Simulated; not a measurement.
# Ga2O3 (R-3c):V_Ga-H, thermodynamic levels from a 80-atom cell, part 2 of 2

Charge states of V_Ga-H in Ga2O3 (R-3c), set against the band edges. Model: a cell of 80 host atoms with 1 Ga taken out and 1 H put in.

Place-levels on PBEsol runs: charge-transition levels and formation energies with image-charge correction and potential alignment at the atomic sites; PAW set soft_1.

So far: Starting point; What was run first.

## 3. place-levels, PBEsol

A charged cell interacts with its images and the background, and its potential has another zero than the host's. place-levels removes the first by a point-charge model, screened by the static dielectric constant since the ions have relaxed around the charge, and the second by comparing potentials at atoms far from the defect.

The host is a run of the defect-free crystal in the same cutoffs, grids and k-points, so that basis and sampling errors cancel in part in the differences. The host is run in a cell of 10 atoms on a matching mesh. Its band edges are searched through the zone by a band path, so the gap is smaller than, or equal to, that on the mesh. Chemical potentials are energies per atom of Ga (alpha-Ga (Cmce)) and H (H2 molecule), run with the same functional and cutoff.

Contents of levels.point.yaml:

```yaml
host:
  run: host.point.run
states: [qm2.point.run, qm2_M2.point.run, qm1_M1.point.run, q0.point.run, q0_M2.point.run, qp1_M1.point.run]
geometry_from:
  qm2.point.run: qm2.relax.run
  qm2_M2.point.run: qm2_M2.relax.run
  qm1_M1.point.run: qm1_M1.relax.run
  q0.point.run: q0.relax.run
  q0_M2.point.run: q0_M2.relax.run
  qp1_M1.point.run: qp1_M1.relax.run
  host.point.run: host.relax.run
chemical_potentials:
  Ga:
    energy: -3743.205341
    dataset: <sha256 of the dataset>
  H:
    energy: -15.609228
    dataset: "<sha256 of the dataset>"
epsilon: [4.48, 4.48, 4.34]
static_epsilon: [13.08, 13.08, 18.82]
vertical:
  - { from: qm2.point.run, to: qm2.point_neutral.run }
  - { from: qm2_M2.point.run, to: qm2_M2.point_neutral.run }
  - { from: qm1_M1.point.run, to: qm1_M1.point_neutral.run }
  - { from: qp1_M1.point.run, to: qp1_M1.point_neutral.run }
```

Launch:

```sh
> dft place-levels levels.point.yaml -- --threads 4 --pin off --max-ram 15073MiB
```

The log of the run:

```text
[... repeated set-up lines and file paths are left out, and long positions are rounded to six places ...]
(+1/0) 0.072 eV beneath the valence edge, in the valence band
(0/-1) 0.318 eV above the valence edge, 2.380 eV under the conduction edge
(-1/-2) 0.716 eV above the valence edge, 1.982 eV under the conduction edge
formation energy of charge +1: +6.515 eV with the Fermi level at the valence edge
formation energy of charge 0: +6.443 eV with the Fermi level at the valence edge
formation energy of charge -1: +6.761 eV with the Fermi level at the valence edge
formation energy of charge -2: +7.477 eV with the Fermi level at the valence edge
vertical -2 to 0: no energy, since no alignment is typed
  the change from vertical[0].from (qm2.point.run) to vertical[0].to (qm2.point_neutral.run): by its potential at epsilon [4.48, 4.48, 4.34] it stands at 0.618 0.487 0.602, with an rms radius of about 4.2 Å (2.3 2.3 2.7 Å across the planes of the cell's [...]
vertical -2 to 0: no energy, since no alignment is typed
  the change from vertical[1].from (qm2_M2.point.run) to vertical[1].to (qm2_M2.point_neutral.run): by its potential at epsilon [4.48, 4.48, 4.34] it stands at 0.600 0.479 0.594, with an rms radius of about 5.7 Å (3.1 3.1 3.6 Å across the planes of the cell's [...]
vertical -1 to 0: no energy, since no alignment is typed
  the change from vertical[2].from (qm1_M1.point.run) to vertical[2].to (qm1_M1.point_neutral.run): by its potential at epsilon [4.48, 4.48, 4.34] it stands at 0.604 0.497 0.637, with an rms radius of about 4.6 Å (2.5 2.5 3.0 Å across the planes of the cell's [...]
vertical +1 to 0: no energy, since no alignment is typed
  the change from vertical[3].from (qp1_M1.point.run) to vertical[3].to (qp1_M1.point_neutral.run): by its potential at epsilon [4.48, 4.48, 4.34] it stands at 0.635 0.530 0.617, with an rms radius of about 3.5 Å (1.9 2.0 2.1 Å across the planes of the cell's [...]
  edges by pbesol, gap 2.698 eV; the host is sampled to repeats of 20.00 Å
  the defect's cells are sampled to repeats of 20.00 Å, like sampling
  charge +1: -143009.1774 eV with its correction of -0.233 eV, at epsilon [13.08, 13.08, 18.82], aligned at sites: -0.3858 eV, mean over 29 atomic sites at or beyond 5.00 Å from the defect at [0.5721, 0.5721, 0.5721], with +0.000000 for the charge's moments [...]
  charge 0: +0.000 eV for its dipole among its images, +0.000 omitted
  states[4] (q0_M2.point.run): levels filled in part (TS 0.007 eV): its energy is of no whole electron's
  charge -1: -142991.0284 eV with its correction of +0.482 eV, at epsilon [13.08, 13.08, 18.82], aligned at sites: -0.3286 eV, mean over 29 atomic sites at or beyond 5.00 Å from the defect at [0.5721, 0.5721, 0.5721], with +0.002371 for the charge's moments [...]
  states[2] (qm1_M1.point.run): levels filled in part (TS 0.005 eV): its energy is of no whole electron's
  charge -2: -142981.3609 eV with its correction of +1.216 eV, at epsilon [13.08, 13.08, 18.82], aligned at sites: -0.3018 eV, mean over 29 atomic sites at or beyond 5.00 Å from the defect at [0.5721, 0.5721, 0.5721], with +0.002859 for the charge's moments [...]
  charge 0: states[3] (q0.point.run) stands 0.135 eV higher, with a moment of 0.00 μB against 2.00
  states[3] (q0.point.run): levels filled in part (TS 0.015 eV): its energy is of no whole electron's
  charge -2: states[1] (qm2_M2.point.run) stands 3.654 eV higher, with a moment of 2.00 μB against 0.00
  states[1] (qm2_M2.point.run): levels filled in part (TS 0.005 eV): its energy is of no whole electron's
  of states[5] (qp1_M1.point.run): it parts from the run at its places by a charge that spreads by about 2.1 Å along one vector (1.4 Å or more is wide), by its potential at epsilon [4.48, 4.48, 4.34], taken for that of held ions (one typed too small widens [...]
  of states[4] (q0_M2.point.run): its displacements don't fall off away from the defect: farther atoms stand 0.016 Å off the host's places. [...]
  of states[2] (qm1_M1.point.run): it parts from the run at its places by a charge that spreads by about 3 Å along one vector (1.4 Å or more is wide), by its potential at epsilon [4.48, 4.48, 4.34], taken for that of held ions (one typed too small widens it), [...]
  of states[0] (qm2.point.run): it parts from the run at its places by a charge that spreads by about 2.7 Å along one vector (1.4 Å or more is wide), by its potential at epsilon [4.48, 4.48, 4.34], taken for that of held ions (one typed too small widens it), [...]
  of states[3] (q0.point.run): its displacements don't fall off away from the defect: farther atoms stand 0.019 Å off the host's places. [...]
  of states[1] (qm2_M2.point.run): it parts from the run at its places by a charge that spreads by about 3.6 Å along one vector (1.4 Å or more is wide), by its potential at epsilon [4.48, 4.48, 4.34], taken for that of held ions (one typed too small widens [...]
  of vertical[0].from (qm2.point.run): its displacements don't fall off away from the defect: farther atoms stand 0.024 Å off the host's places. [...]
  vertical[0].to (qm2.point_neutral.run): levels filled in part (TS 0.022 eV): its energy is of no whole electron's
  of vertical[0].to (qm2.point_neutral.run): its displacements don't fall off away from the defect: farther atoms stand 0.024 Å off the host's places. [...]
  vertical[1].from (qm2_M2.point.run): levels filled in part (TS 0.005 eV): its energy is of no whole electron's
  of vertical[1].from (qm2_M2.point.run): its moments are held at its close (magnetization.spin_locking), by a field of 2.022 eV a Bohr magneton, and its energy and levels are of the state that this holds: a run that lets them go can end lower; [...]
  vertical[1].to (qm2_M2.point_neutral.run): levels filled in part (TS 0.016 eV): its energy is of no whole electron's
  vertical[2].from (qm1_M1.point.run): levels filled in part (TS 0.005 eV): its energy is of no whole electron's
  of vertical[2].from (qm1_M1.point.run): it parts from the run at its places by a charge that spreads by about 3 Å along one vector (1.4 Å or more is wide), by its potential at epsilon [4.48, 4.48, 4.34], taken for that of held ions (one typed too small [...]
  vertical[2].to (qm1_M1.point_neutral.run): levels filled in part (TS 0.016 eV): its energy is of no whole electron's
  of vertical[3].from (qp1_M1.point.run): its displacements don't fall off away from the defect: farther atoms stand 0.023 Å off the host's places. [...]
  vertical[3].to (qp1_M1.point_neutral.run): levels filled in part (TS 0.015 eV): its energy is of no whole electron's
  of vertical[3].to (qp1_M1.point_neutral.run): its displacements don't fall off away from the defect: farther atoms stand 0.023 Å off the host's places. [...]
```

Run time: 0.72 s. Hardware: 4 threads of Arm Neoverse V1, shared host.

Levels between the charges placed, in eV above the valence top:

```
        gap (eV)  (+1/0)  (0/−1)  (−1/−2)
PBEsol      2.70   -0.07    0.32     0.72
```

Corrections by state:

```
charge  moment (μB)  image terms and alignment (eV)  band filling (eV)                                  ε used  over the lowest of its charge, as the program ranks them, band filling apart (eV)
    +1          1.0                          -0.233                  -  principal values (13.08, 13.08, 18.82)                                                                              0.000
     0          2.0                           0.000                  -                                       -                                                                              0.000
    −1          1.0                           0.482                  -  principal values (13.08, 13.08, 18.82)                                                                              0.000
    −2          0.0                           1.216                  -  principal values (13.08, 13.08, 18.82)                                                                              0.000
     0          0.0                           0.000                  -                                       -                                                                              0.135
    −2          2.0                           1.155                  -  principal values (13.08, 13.08, 18.82)                                                                              3.654
```

The charged structures listed were also run neutral, and place-levels reads from each pair, by the potential or the spins, how wide the charge is by which they differ; that can be the carrier of either run.

```csv
charge,rms radius (Å),spread where it is widest against the cell (Å),wide from (Å),reading
+1,3.5,2.10,1.43,wide
−1,4.6,2.97,1.43,wide
−2,4.2,2.73,1.43,wide
```

The neutral runs of these pairs need not share the spin of the lowest neutral state, and very wide values only mean spread over the cell.

From the program's caveats on the states, each cut to its opening words:

- charge +1 (1 μB): it parts from the run at its places by a charge that spreads by about 2.1 Å along one vector (1.4 Å or more is wide), by its potential at epsilon [4.48, 4.48, [...]
- charge +1 (1 μB): its displacements don't fall off away from the defect: farther atoms stand 0.023 Å off the host's places
- charge 0 (2 μB): its displacements don't fall off away from the defect: farther atoms stand 0.016 Å off the host's places
- charge −1 (1 μB): it parts from the run at its places by a charge that spreads by about 3 Å along one vector (1.4 Å or more is wide), by its potential at epsilon [4.48, 4.48, [...]
- charge −2: it parts from the run at its places by a charge that spreads by about 2.7 Å along one vector (1.4 Å or more is wide), by its potential at epsilon [4.48, 4.48, [...]
- charge −2: its displacements don't fall off away from the defect: farther atoms stand 0.024 Å off the host's places
- charge 0: its displacements don't fall off away from the defect: farther atoms stand 0.019 Å off the host's places
- charge −2 (2 μB): it parts from the run at its places by a charge that spreads by about 3.6 Å along one vector (1.4 Å or more is wide), by its potential at epsilon [4.48, 4.48, [...]
- charge −2 (2 μB): its moments are held at its close (magnetization.spin_locking), by a field of 2.022 eV a Bohr magneton, and its energy and levels are of the state that this [...]

Chemical potentials of the elements' reference phases, run alike. Formation energies (elemental references), with the Fermi level at the valence top and at the conduction bottom (gap 2.70 eV):

```csv
charge,at valence top (eV),at conduction bottom (eV),correction included (eV)
+1,6.52,9.21,-0.23
0,6.44,6.44,0.00
−1,6.76,4.06,0.48
−2,7.48,2.08,1.22
```

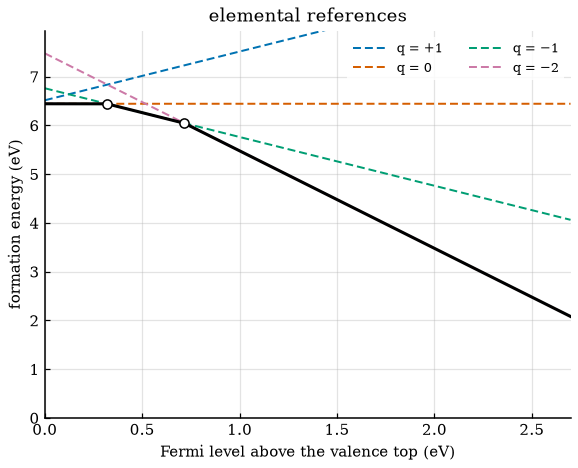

Formation energy against Fermi level; the thick line follows the lowest charge state and circles mark the transition levels.

## 4. Effect of the sampling

The relaxations' own energies give the levels at their sampling, for comparison.

Contents of levels.relax_mesh.yaml:

```yaml
host:
  run: host.relax.run
states: [qm2.relax.run, qm2_M2.relax.run, qm1_M1.relax.run, q0.relax.run, q0_M2.relax.run, qp1_M1.relax.run]
chemical_potentials:
  Ga:
    energy: -3743.205341
    dataset: <sha256 of the dataset>
  H:
    energy: -15.609228
    dataset: "<sha256 of the dataset>"
```

Launch:

```sh
> dft place-levels levels.relax_mesh.yaml -- --threads 4 --pin off --max-ram 15073MiB
```

The log of the run:

```text
(+1/0) 0.030 eV beneath the valence edge, in the valence band
(0/-1) 0.303 eV above the valence edge, 2.390 eV under the conduction edge
(-1/-2) 0.745 eV above the valence edge, 1.947 eV under the conduction edge
formation energy of charge +1: +6.411 eV with the Fermi level at the valence edge
formation energy of charge 0: +6.381 eV with the Fermi level at the valence edge
formation energy of charge -1: +6.683 eV with the Fermi level at the valence edge
formation energy of charge -2: +7.429 eV with the Fermi level at the valence edge
  edges by pbesol, gap 2.692 eV; the host is sampled to repeats of 10.00 Å
[... the lines on each state left out ...]
```

It took 0.21 s on 4 threads.

Levels between neighbouring charges, in eV above the valence top:

|  | gap (eV) | (+1/0) | (0/−1) | (−1/−2) |
| --- | --- | --- | --- | --- |
| one point at (¼, ¼, ¼) | 2.69 | -0.03 | 0.30 | 0.75 |
| a 2×2×2 shifted mesh | 2.70 | -0.07 | 0.32 | 0.72 |

Going from one point at (¼, ¼, ¼) to a 2×2×2 shifted mesh moves the levels that carry no band-filling term by up to 0.04 eV and formation energies against the elements by up to 0.10 eV.

## 5. Outcome

```json
{"gap of the host": "2.70 eV (PBEsol)", "level (plus 1/0)": "0.07 eV below the valence top", "level (0/minus 1)": "0.32 eV above the valence top", "level (minus 1/minus 2)": "0.72 eV above the valence top", "lowest of the charges placed, just above the valence top (0.02 eV)": "0", "lowest of the charges placed, just below the conduction bottom (0.02 eV)": "−2", "lowest formation energy at mid-gap of the charges run, elemental references": "4.78 eV"}
```

Of the charges placed (−2, −1, 0 and +1), the lowest changes at 0.32 eV (0/−1) and 0.72 eV (−1/−2) above the valence top, in a gap of 2.70 eV. (0/−1) and (−1/−2) lie nearer to a band edge than the share of the finite-size correction in them (0.48 and 0.73 eV), and that correction holds for a localised charge alone. (+1/0) lies 0.07 eV from a band edge, less than the doubt on such levels. Charges below −2 were not placed, so these runs say nothing of levels that involve them. States placed: +1 at 1 μB; 0 at 2 μB and 0 μB; −1 at 1 μB; −2 at 0 μB and 2 μB. Other spin states or structures, where not listed, weren't placed. H is taken at its element; compounds, which aren't counted here, bound the chemical potentials and would shift these formation energies. Going from one point at (¼, ¼, ¼) to a 2×2×2 shifted mesh moves the levels that carry no band-filling term by up to 0.04 eV and formation energies against the elements by up to 0.10 eV. Keep in mind: PBEsol makes the gap too small and tends to spread out bound carriers; where a gas molecule sets a chemical potential or the host's formation energy, its binding is uncorrected; force components of up to 0.11 eV/Å remain in a run at the final settings.

[Logs are printed without paths, hosts, clocks, repeated set-up lines and the standing remarks that a program may print on its own settings, such as how far it seeks lower states.]

[Hosts, paths, dates, database ids (printed as entryN), source tags and the programs' standing remarks are cut or masked in the printed files.]

[Where a table of states has a column of steps, it counts the stored structures, which are thinned; the runs took as many ionic steps or more.]

[A defect's name tells the site on which it was built; relaxed atoms can leave that site.]

[For some hosts the program warned that the k-mesh of the response run may be too coarse for force constants and the static dielectric constant; such warnings are not shown here.]
